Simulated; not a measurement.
# TlCo₂Se₂: which moments are parallel?

TlCo₂Se₂, tetragonal, space group I4/mmm (No. 139). Collinear spins, PBEsol+U. Red arrows stand for moments up, blue ones for moments down; the arrows' direction in space is only a way to draw them. Other atoms are drawn small. Thin lines mark a cell that repeats in the calculation.

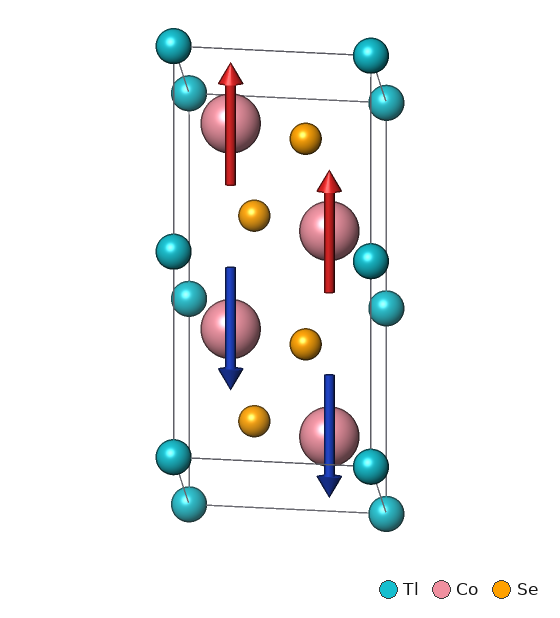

The Co atoms carry 1.91 μB each, as the program attributes them to the atoms. Counted once each, as many moments point up as down, so the order is antiferromagnetic. Seen from any one Co atom, of the 4 Co at 2.71 Å, 2 are parallel and 2 antiparallel; of the 4 Co at 3.83 Å, 2 are parallel and 2 antiparallel; all four Co at 5.42 Å are antiparallel. One run doesn't tell whether another order has a lower energy.

Measured cost: 1.7 min on 4 threads of Arm Neoverse V2, shared host (SCF, PBEsol+U, spin-polarised, TlCo2Se2, 10 atoms, k-mesh 10×5×10, cutoff 420 eV).
